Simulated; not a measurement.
# HfO₂: one crystal, several gaps

HfO₂ in the monoclinic space group P2₁/c; a = 5.118 Å, b = 5.186 Å, c = 5.284 Å and β = 99.4°. Every run used the same cell, in the unnamed code. The run uses the measured cell.

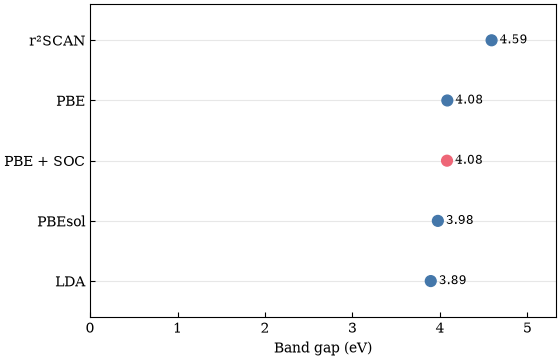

LDA gives the smallest gap, 3.89 eV, and r²SCAN the largest, 4.59 eV. Spin–orbit coupling (SOC) changes the gap of PBE by less than 0.02 eV. All place the valence top at Γ and the conduction bottom at Y.

Unless a measurement is named, the values are calculated.

Measured cost of this study's runs, whether or not they are used above (PBEsol, HfO2, 12 atoms), all on 4 threads of Arm Neoverse V2, shared host:

| program | run | k-mesh | cutoff | dense mesh | runs | wall time |
| --- | --- | --- | --- | --- | --- | --- |
| unnamed code | SCF | 4×4×4 | 420 eV | – | 2 | 7 to 40 s each |
| unnamed code | relaxation of atoms | 6×6×6 | 420 eV | – | 1 | 2.1 min |
| unnamed code | SCF, dense-mesh levels and bands, from a saved state | 6×6×6 | 420 eV | 10×8×8 | 1 | 57 s |
| unnamed code | SCF and states at listed k-points, from a saved state | 6×6×6 | 420 eV | – | 1 | 41 s |
| BoltzTraP2 | BoltzTraP2 interpolation and integration | – | – | 10×8×8 | 1 | 4.1 s |
| unnamed code | relaxation of atoms and states at listed k-points | 4×4×4 | 420 eV | – | 8 | 28 to 45 s each |
| unnamed code | DFPT phonons | 6×6×6 | 420 eV | – | 1 | 17 min |

Each time is that of one step. Some steps read the files of earlier runs, which need not all be listed here.
